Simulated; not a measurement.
# Molecular dynamics of MgH₃Cl₂O₁₀ (charge −1) (part 2 of 2)

Continued. System: MgH₃Cl₂O₁₀ (defect cell, 16 atoms in the cell, total charge −1). Method: DFT PBE, scalar-relativistic, plane waves, PAW, no spin polarisation; cutoff 420 eV, 2×2×2 k-mesh, Fermi–Dirac smearing of 0.05 eV. The structure derives from an entry of the Crystallography Open Database. It belongs to a series of runs on one base structure; here: dynamics from the start.

Geometry of the input (Å; fractional positions):
```
7.3378  -2.6615  0.0000
7.3378  2.6615  0.0000
-1.7323  0.0000  5.2694
Mg 0.0000  0.0000  0.5000
H  0.0457  0.2980  0.4377
H  0.7020  0.9543  0.5623
H  0.9543  0.7020  0.5623
Cl 0.6258  0.6258  0.8304
Cl 0.3742  0.3742  0.1696
O  0.8817  0.8817  0.6484
O  0.1183  0.1183  0.3516
O  0.3204  0.3204  0.8900
O  0.6796  0.6796  0.1100
O  0.8076  0.3076  0.7932
O  0.6924  0.1924  0.2068
O  0.1924  0.6924  0.2068
O  0.3076  0.8076  0.7932
O  0.3126  0.3126  0.3453
O  0.6874  0.6873  0.6548
```

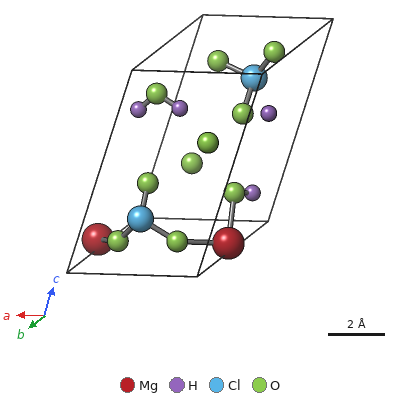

The geometry at step 150 of the log (ball-and-stick view of the reduced cell, seen at an oblique angle).

```
SCF converged after 8 iterations
Free energy (F): -9785.635770 eV
Harris-Foulkes:  -9785.635770 eV  (|F-HF|=2.05e-9)
Internal energy: -9785.635770 eV  (E = F + TS)
E sigma→0 (E₀):  -9785.635770 eV
Fermi energy:    3.881130 eV
--- Per-component energies (eV) ---
  E_band       = -954.848276
  E_kinetic    = 2219.374168
  E_local      = -7917.829724  (includes V_loc(G=0)·N_el)
  E_nonlocal   = 641.797437
  E_hartree    = 2875.321038
  E_xc         = -1010.443964
  E_vxc        = -1261.324131  (∫ρ·V_xc dr)
  E_paw        = -3197.472031  (= ΣΔE_a)
  E_vpaw       = -387.528927  (= ΣTr[D̂ρ^β])
  E_aug_tail   = 0.020775  (compensation charges beyond the density's cutoff)
  E_ewald      = -3396.403468
  E_smearing   = -0.000000  (= −TS)
  E_closure    = 0.000000  (closes the sum)
  E_deformation_potential = -8.586301  (in the stress; not in F)
  Σ components = -9785.635770   (vs F -9785.635770, Δ=0.00e0)
--- Forces (eV/Å), atoms counted from 1 ---
  atom   1  Mg     0.04243787     0.28889338     0.33284594
  atom   2  H      0.18592053    -0.14547743    -0.20527961
  atom   3  H     -0.82970169    -0.15576492     0.02514687
  atom   4  H      0.16469705     0.46264441     0.17200152
  atom   5  Cl    -0.47044566     1.18504940    -0.96381983
  atom   6  Cl    -0.84603835    -1.34331437    -1.08527321
  atom   7  O      0.42493216    -0.03255429     0.20875600
  atom   8  O      0.36034804     0.33274202    -0.02561404
  atom   9  O      0.84656156     0.49291613     2.35893568
  atom  10  O      0.44107353    -0.34880451    -1.57928884
  atom  11  O      0.50711279    -0.35196987     0.34610163
  atom  12  O     -0.48200585     0.09429889    -0.31579134
  atom  13  O      0.53312086     0.89072377    -0.78397429
  atom  14  O      1.13164472    -0.81497874     0.24477068
  atom  15  O      0.05093750    -0.47514961    -0.39849762
  atom  16  O     -2.06064313    -0.07925933     1.66897472
  max |Σ_I F_I| component: 4.81e-5 eV/Å
--- MD trajectory: 300 steps, t = 0.0 → 150.0 fs ---
  final state: T = 512.0 K   F+E_penalty+E_count = -9785.63577045 eV   E_kin = 1.058861 eV
```

Trajectory as extended XYZ (Å, eV, eV/Å), 13 of the 301 frames kept, from step=0 to step=300:
```
16
Lattice="7.3378 -2.6615 0.0000 7.3378 2.6615 0.0000 -1.7323 0.0000 5.2694" Properties=species:S:1:pos:R:3:forces:R:3 step=0 time_fs=0.0 energy=-9783.09752 temperature=468.8
Mg   -0.8662    0.0000    2.6347    1.7543   0.0015  -0.4029
H     1.7641    0.6716    2.3062   -1.8634  -1.5297  -1.1586
H    11.1791    0.6716    2.9632    1.7354   0.3784   1.3441
H    11.1791   -0.6716    2.9632    1.8296  -0.3088   1.3666
Cl    7.7451    0.0000    4.3758   -1.8176   0.0121   0.9562
Cl    5.1981    0.0000    0.8935    2.1937   0.0344  -1.1851
O    11.8158    0.0000    3.4165   -3.5048  -0.0131  -2.9865
O     1.1274    0.0000    1.8529    0.4484   1.3443   1.6552
O     3.1607    0.0000    4.6897   -0.2493   0.0940   2.4216
O     9.7825    0.0000    0.5796    0.1309   0.0051  -2.8713
O     6.8093   -1.3307    4.1795    1.9852   3.4732   0.1657
O     6.1339   -1.3307    1.0899   -1.7733   2.9343   0.0752
O     6.1339    1.3307    1.0899   -2.1579  -3.0403  -0.0614
O     6.8093    1.3307    4.1795    1.9752  -3.4609   0.1584
O     3.9902    0.0000    1.8192    1.7656   0.0851  -1.3246
O     8.9530    0.0000    3.4501   -2.4521  -0.0095   1.8473
16
Lattice="7.3378 -2.6615 0.0000 7.3378 2.6615 0.0000 -1.7323 0.0000 5.2694" Properties=species:S:1:pos:R:3:forces:R:3 step=25 time_fs=12.5 energy=-9785.01488 temperature=1095.0
Mg   -0.8167   -0.0278    2.6766    1.8874   0.1470  -0.3164
H     1.6349    0.7811    2.2486    0.3809   0.7798   0.3137
H    11.3077    0.7850    3.1422   -0.9747  -0.5773  -0.4743
H    11.4629   -0.9242    3.1773   -1.2189   0.4462  -0.4048
Cl    7.7290    0.0214    4.3819   -1.7463  -2.2125  -0.0430
Cl    5.2232   -0.0240    0.8722   -1.0339  -0.0915   2.2770
O    11.7744   -0.0297    3.3765    2.4776   0.0065   0.4494
O     1.2040    0.0515    1.8230   -2.2351  -1.0101   0.4518
O     3.1386   -0.0063    4.7568   -0.0260  -0.6729  -0.7923
O     9.7127    0.0605    0.4690    1.2901  -0.3651   3.5578
O     6.8957   -1.2085    4.1268    0.2626   0.7959  -0.4805
O     6.0109   -1.2459    1.2559   -0.2584   1.4266  -1.0894
O     6.0099    1.2226    1.0903    0.0927  -0.6625   0.4732
O     6.9030    1.1699    4.1421   -1.5702   1.7299  -1.7251
O     4.0026   -0.0269    1.7430    1.3424   0.2937  -0.6926
O     8.9107    0.0116    3.6199    1.3299  -0.0338  -1.5045
16
Lattice="7.3378 -2.6615 0.0000 7.3378 2.6615 0.0000 -1.7323 0.0000 5.2694" Properties=species:S:1:pos:R:3:forces:R:3 step=50 time_fs=25.0 energy=-9785.15658 temperature=1087.7
Mg   -0.6689   -0.0776    2.7092    0.7825   0.5100  -1.2420
H     1.4745    0.9162    1.9805    0.5760   1.2566   0.0444
H    11.2253    0.6399    3.1423   -0.4112   1.3674  -0.1046
H    11.2954   -0.8162    3.1198    0.3891  -0.4105   0.1594
Cl    7.6574    0.0012    4.4302    2.8249   1.8099   2.1432
Cl    5.2210   -0.0235    0.9093    0.5646  -0.4412  -2.2655
O    11.8603   -0.0464    3.3229    0.2948  -0.9931  -0.1420
O     1.1485    0.0441    1.8483   -1.8142  -1.3894   0.5766
O     3.1300   -0.1360    4.7894    0.7806  -0.0395  -0.6047
O     9.6733    0.0485    0.5846   -0.8443  -0.1166  -0.6962
O     6.9083   -1.1305    4.0692   -1.9938  -2.7335  -0.3089
O     6.0059   -1.0910    1.3929    2.7833  -2.7919  -0.2317
O     5.9332    1.1752    1.1571    1.7315   2.8294  -0.1052
O     6.8654    1.1556    4.0321   -0.8901   0.5845   0.3593
O     4.0948   -0.0631    1.6739   -5.6578   0.6606   3.3345
O     8.8994    0.0235    3.7325    0.8842  -0.1026  -0.9166
16
Lattice="7.3378 -2.6615 0.0000 7.3378 2.6615 0.0000 -1.7323 0.0000 5.2694" Properties=species:S:1:pos:R:3:forces:R:3 step=75 time_fs=37.5 energy=-9784.77982 temperature=630.1
Mg   -0.5233   -0.0521    2.6967   -2.2946   0.4304   0.3182
H     1.5448    0.8749    1.5693   -0.9229  -1.2816   0.4887
H    11.4265    0.8707    3.0308    0.8847  -2.1439   0.3110
H    11.3660   -0.7970    2.8415    1.0830   1.9500   0.8714
Cl    7.6392    0.0233    4.4892   -0.3455  -1.6322  -1.2692
Cl    5.2109   -0.0160    0.9096    0.8021  -0.8320   3.4354
O    11.9075   -0.0179    3.2635   -1.8094   0.1335  -1.3028
O     1.0130    0.1044    1.9016    2.9931   1.1094  -1.2862
O     3.1757   -0.2471    4.7634    0.4745   0.7910   1.1369
O     9.5840   -0.0034    0.6721   -0.6084   0.5444  -1.3654
O     6.8183   -1.2403    4.1086    1.3019   2.4260   1.4016
O     6.1765   -1.1094    1.4651   -1.8639   1.9255  -1.9036
O     5.9977    1.2790    1.2287   -1.8019  -1.8762  -1.7944
O     6.7523    1.1804    4.0010    1.2422  -2.0865   1.8902
O     3.8822   -0.0516    1.7519    2.4025   0.4105  -1.5969
O     8.9375    0.0371    3.7880   -1.5375   0.1317   0.6650
16
Lattice="7.3378 -2.6615 0.0000 7.3378 2.6615 0.0000 -1.7323 0.0000 5.2694" Properties=species:S:1:pos:R:3:forces:R:3 step=100 time_fs=50.0 energy=-9785.30527 temperature=558.9
Mg   -0.5130   -0.0083    2.7157   -1.5604  -0.0025   0.3688
H     1.4578    0.6103    1.1691    0.3993   0.5082  -0.6121
H    11.4618    0.8532    2.8937    0.0259  -0.9800   0.1387
H    11.5594   -0.7536    2.7665   -0.6762  -0.0933  -0.3201
Cl    7.5965   -0.0159    4.5097    1.0632   0.8635   2.7291
Cl    5.2078   -0.0200    0.9819   -1.2276  -0.1034  -0.8021
O    11.8956    0.0233    3.2315    0.7677   1.0222   0.0298
O     1.0334    0.1737    1.8832    0.5500  -0.8217   0.6207
O     3.1969   -0.2746    4.8430   -0.0917   0.4876   0.6571
O     9.4753   -0.0676    0.6601    0.3076   0.7425   1.0828
O     6.8274   -1.1701    4.2158   -1.3557  -3.0275  -1.8057
O     6.2243   -0.9769    1.4110   -0.6122  -1.6013   0.7720
O     5.9250    1.2216    1.1822   -0.2477   1.9874  -0.1831
O     6.7538    1.1056    4.1402   -0.6068   1.6394  -0.8135
O     3.8711    0.0265    1.7380    2.3813  -0.4975  -0.4839
O     8.8711    0.0608    3.9096    0.8834  -0.1236  -1.3786
16
Lattice="7.3378 -2.6615 0.0000 7.3378 2.6615 0.0000 -1.7323 0.0000 5.2694" Properties=species:S:1:pos:R:3:forces:R:3 step=125 time_fs=62.5 energy=-9785.31653 temperature=628.5
Mg   -0.6102    0.0308    2.7864    0.6108  -0.2127  -1.3815
H     1.3840    0.3549    0.9309   -0.9956  -0.3859   2.4980
H    11.2983    0.7123    2.8855   -0.0272   0.8983   0.1645
H    11.5489   -0.7136    2.8404   -0.2524  -1.3310  -0.1625
Cl    7.5999   -0.0446    4.6043   -1.1012   1.2286  -0.7913
Cl    5.1705   -0.0183    1.0118    3.9320   2.3030  -2.1689
O    11.9442    0.0721    3.2111    0.1003   0.2748   0.0801
O     1.1131    0.2466    1.9076    0.0249  -0.2769  -1.3573
O     3.1536   -0.2514    4.9151   -0.6789  -0.3521  -1.8762
O     9.4438   -0.0615    0.7531    0.4855   0.1111   0.3809
O     6.7758   -1.2409    4.2179    0.8702   0.4963   0.3418
O     6.2289   -0.9569    1.3806   -0.5861  -1.0914   1.2356
O     5.8361    1.3059    1.1284   -0.0353   0.3962   0.2171
O     6.7290    1.1270    4.2109    0.3660  -0.4273   0.0077
O     3.9700    0.0674    1.7293   -2.4266  -0.9625   2.6750
O     8.8579    0.0823    3.9151   -0.2863  -0.6684   0.1368
16
Lattice="7.3378 -2.6615 0.0000 7.3378 2.6615 0.0000 -1.7323 0.0000 5.2694" Properties=species:S:1:pos:R:3:forces:R:3 step=150 time_fs=75.0 energy=-9785.36060 temperature=529.1
Mg   -0.6453    0.0640    2.8344    0.6835  -0.4449  -1.1789
H     1.0796    0.0097    1.1403    0.1705  -0.4687  -1.7972
H    11.4097    0.8783    3.1862   -0.3795   0.2124  -0.1246
H    11.4872   -0.7371    3.0538    0.4407   1.4455   0.1332
Cl    7.5821   -0.0174    4.6666   -0.6047  -0.0271  -0.0403
Cl    5.1947    0.0352    0.9640   -1.5660   0.3724   0.8512
O    12.0032    0.1176    3.2134   -0.5314  -1.9258   0.0749
O     1.1194    0.2570    2.0386   -0.9266  -0.0984   2.2071
O     3.0594   -0.2109    4.8401    0.6180   0.3482   0.9330
O     9.3973   -0.0381    0.8874    0.1636   0.1755  -3.0969
O     6.7864   -1.2635    4.2057    1.1089   2.3218   1.8808
O     6.1738   -1.0230    1.3970   -0.6013   1.5602  -0.7012
O     5.7697    1.4378    1.0895    0.0821  -1.7905  -0.2981
O     6.7368    1.1591    4.2088    0.0288  -0.9391   0.8592
O     3.9543    0.0113    1.8530    1.8742  -0.0952  -0.9445
O     8.8276    0.0961    3.9122   -0.5609  -0.6464   1.2423
16
Lattice="7.3378 -2.6615 0.0000 7.3378 2.6615 0.0000 -1.7323 0.0000 5.2694" Properties=species:S:1:pos:R:3:forces:R:3 step=175 time_fs=87.5 energy=-9785.56511 temperature=502.8
Mg   -0.6791    0.0409    2.8105   -0.6527  -0.0982   0.4618
H     1.1790   -0.0641    1.2817   -0.0329   0.4281   1.3078
H    11.5440    1.0732    3.3092    0.5127  -1.9376  -0.3183
H    11.3809   -0.5480    3.0947   -0.7461  -0.2284  -0.1001
Cl    7.5821    0.0139    4.7316    0.6959   2.6132  -3.1561
Cl    5.1962    0.0721    0.9407   -2.6086  -1.3376  -0.0295
O    12.0095    0.1614    3.2370   -0.2579   2.0619   0.5483
O     1.0124    0.2325    2.2156    0.9626  -0.6689  -1.7338
O     3.0008   -0.1306    4.8262    0.9398   0.2243   0.8854
O     9.3393    0.0313    0.8477    1.1898   0.4640   2.9715
O     6.8468   -1.1269    4.3486   -1.7876  -3.2416  -1.1637
O     6.1079   -0.9921    1.3584    1.0095   0.4515  -0.6731
O     5.7483    1.4060    1.0795    1.1198   0.5448  -0.0732
O     6.7669    1.1736    4.2680   -0.5255   0.5890   0.0715
O     4.0487   -0.0296    1.8548   -0.1163   0.4293  -0.0489
O     8.8197    0.0822    3.9927    0.2975  -0.2936   1.0504
16
Lattice="7.3378 -2.6615 0.0000 7.3378 2.6615 0.0000 -1.7323 0.0000 5.2694" Properties=species:S:1:pos:R:3:forces:R:3 step=200 time_fs=100.0 energy=-9785.67597 temperature=444.2
Mg   -0.7321    0.0270    2.8092   -0.4343   0.1928  -0.0649
H     1.5142   -0.1190    1.6158    0.7142  -0.4843  -0.9422
H    11.5721    0.9568    2.9605   -0.5787   2.1690  -0.5973
H    11.2254   -0.4494    3.1401    0.6631  -0.2415   0.2334
Cl    7.6024    0.1152    4.7206   -1.5485  -3.0057   2.4317
Cl    5.1648    0.0531    0.9197    1.9097   1.3666   1.7620
O    11.9749    0.1733    3.2865   -0.6170  -1.8725   0.3914
O     0.9682    0.2166    2.2971    0.2395   0.3183   0.7136
O     3.0973   -0.0433    4.8461   -1.4412  -1.0309  -3.0386
O     9.4251    0.1154    0.9248    0.3242   0.5233  -1.4649
O     6.7914   -1.1441    4.3994    0.8038   1.4291  -0.2119
O     6.1223   -0.9540    1.3097    0.8893  -0.9476   0.0720
O     5.7878    1.3736    1.0386    0.5317   0.8059   0.9498
O     6.7705    1.2502    4.3184   -0.1674   0.4470  -0.4370
O     4.0708   -0.0360    1.8405   -1.7283  -0.0187   0.6962
O     8.8829    0.0735    4.1009    0.4401   0.3494  -0.4933
16
Lattice="7.3378 -2.6615 0.0000 7.3378 2.6615 0.0000 -1.7323 0.0000 5.2694" Properties=species:S:1:pos:R:3:forces:R:3 step=225 time_fs=112.5 energy=-9785.72823 temperature=381.3
Mg   -0.7906    0.0056    2.7749    0.4607   0.1251  -0.0404
H     1.7029   -0.1917    1.8188   -1.3421   0.5196   0.8492
H    11.5491    0.8904    2.6541   -0.4408   0.1190   0.2096
H    11.3221   -0.5612    3.2245    0.0226   0.2472  -0.0312
Cl    7.5888    0.1257    4.7568    1.1370   0.2708   0.2665
Cl    5.1956    0.0818    0.9441   -1.0847   0.6032  -0.8148
O    11.9166    0.2163    3.2640   -0.1243  -0.2965  -0.1847
O     0.9801    0.1710    2.3945    1.5718  -0.4982  -1.1137
O     3.1054   -0.0131    4.7912   -0.1209  -0.2168   1.6130
O     9.5120    0.1731    0.9423   -0.7371   0.1376  -0.9772
O     6.7983   -1.0729    4.3863    0.0373   0.8947   0.1523
O     6.1644   -0.9723    1.2888   -0.3751  -0.0800   0.2934
O     5.8609    1.3902    1.1015    0.0702   0.0944   0.5146
O     6.7714    1.3707    4.3397    0.7845  -1.9726   0.6571
O     3.9912    0.0429    1.8929    1.7241  -0.3475  -1.3705
O     8.9278    0.0727    4.1494   -1.5833   0.4001  -0.0234
16
Lattice="7.3378 -2.6615 0.0000 7.3378 2.6615 0.0000 -1.7323 0.0000 5.2694" Properties=species:S:1:pos:R:3:forces:R:3 step=250 time_fs=125.0 energy=-9785.70697 temperature=408.6
Mg   -0.8269    0.0051    2.7653    0.7836   0.4758   0.2774
H     1.4891   -0.3023    1.7865    1.3258  -1.1987  -1.8288
H    11.2600    0.9184    2.7540    1.2921  -1.4207   0.9514
H    11.4487   -0.6340    3.2225   -0.2191   0.6325  -0.0608
Cl    7.5932    0.1424    4.8082   -0.8305   0.4709  -1.3154
Cl    5.2103    0.1227    0.9625    0.8118  -1.5289   0.2282
O    11.8960    0.2450    3.2150   -1.6162   0.5311  -0.6984
O     0.9837    0.1231    2.4231   -1.1722   1.1679   1.5896
O     3.0744   -0.0207    4.8549    0.2298   0.3595   0.2231
O     9.5256    0.1893    0.9320   -0.4037  -0.2427   2.2508
O     6.8088   -0.9802    4.3554   -0.8376  -1.1692   0.2905
O     6.1934   -0.9934    1.3056   -1.3243   1.4019  -0.1987
O     5.9154    1.4021    1.1724   -0.0050  -0.0913  -0.2701
O     6.8141    1.3293    4.4159   -0.6714   0.7611  -0.0909
O     4.0322    0.1028    1.8488    0.3626  -0.2467   0.0876
O     8.8422    0.1262    4.1796    2.2743   0.0975  -1.4355
16
Lattice="7.3378 -2.6615 0.0000 7.3378 2.6615 0.0000 -1.7323 0.0000 5.2694" Properties=species:S:1:pos:R:3:forces:R:3 step=275 time_fs=137.5 energy=-9785.51301 temperature=380.5
Mg   -0.8518   -0.0182    2.7831    0.9655   0.3770   0.2913
H     1.2622   -0.5761    1.7563   -0.2029   0.9133   0.8970
H    11.3411    0.9718    3.2543   -0.7401   1.9820   0.0994
H    11.2326   -0.4889    3.2762    0.0663  -0.6028  -0.1096
Cl    7.5845    0.1531    4.8284    0.1129   0.6883  -0.1706
Cl    5.2308    0.1120    0.9806    0.2950   1.6406   0.0738
O    11.8879    0.2153    3.1582   -0.0874  -1.4121   0.3286
O     0.9822    0.0908    2.4384    0.3919  -0.8390  -1.1174
O     3.0339   -0.0079    4.9000    1.1615   0.2690  -1.1582
O     9.4779    0.2165    1.0517   -0.2659  -0.6315  -2.5197
O     6.7359   -0.9570    4.3213    0.6483  -0.2751   0.9904
O     6.1262   -0.9366    1.3658    0.9429  -1.3705  -0.1007
O     5.9825    1.3854    1.2590   -0.2706  -0.5564  -1.2568
O     6.7740    1.3387    4.4294    0.0228   0.2881   0.4698
O     4.0748    0.1340    1.7822   -2.0377  -0.1205   2.2462
O     8.8763    0.1813    4.1255   -1.0024  -0.3504   1.0368
16
Lattice="7.3378 -2.6615 0.0000 7.3378 2.6615 0.0000 -1.7323 0.0000 5.2694" Properties=species:S:1:pos:R:3:forces:R:3 step=300 time_fs=150.0 energy=-9785.63577 temperature=512.0
Mg   -0.8397   -0.0692    2.8059    0.0424   0.2889   0.3328
H     1.3450   -0.5520    1.7925    0.1859  -0.1455  -0.2053
H    11.6217    0.9899    3.5174   -0.8297  -0.1558   0.0251
H    11.0240   -0.4402    2.9866    0.1647   0.4626   0.1720
Cl    7.5607    0.1484    4.8299   -0.4704   1.1850  -0.9638
Cl    5.2268    0.1510    0.9797   -0.8460  -1.3433  -1.0853
O    11.8129    0.1266    3.1126    0.4249  -0.0326   0.2088
O     0.9477    0.0383    2.4317    0.3603   0.3327  -0.0256
O     3.1227   -0.0058    4.7948    0.8466   0.4929   2.3589
O     9.4113    0.1715    1.0294    0.4411  -0.3488  -1.5793
O     6.7180   -0.9753    4.3670    0.5071  -0.3520   0.3461
O     6.0924   -0.9792    1.3870   -0.4820   0.0943  -0.3158
O     6.0191    1.3456    1.2264    0.5331   0.8907  -0.7840
O     6.6680    1.3599    4.4902    1.1316  -0.8150   0.2448
O     4.0388    0.2577    1.8254    0.0509  -0.4752  -0.3985
O     8.8588    0.1767    4.0851   -2.0606  -0.0793   1.6690
```

Summary:

- outcome: finished
- mean temperature over the second half: 439 K
- trajectory: 300 steps, 150 fs
- ensemble: nvt_langevin
- temperature in the input: 500.0 K
- time step: 0.5 fs
- electrons treated: 88
- potential energy (free energy of the electrons) (last step): −9785.6358 eV
- Fermi energy (last step): 3.881 eV
- largest force (length of the vector) (last step): 2.653 eV/Å
- wall time: 13 min
- peak memory: 0.59 GiB

Remarks:

The input asks for low accuracy. The k-point mesh may be coarse for a cell of this size, so the results may not be converged. So short a trajectory is not equilibrated. The logged temperature at the start can lie below the typed one, since it is counted over all degrees of freedom.

Hardware used: one thread of AMD EPYC 7R13 (Zen 3). The host was shared with other jobs. The program was a development build.
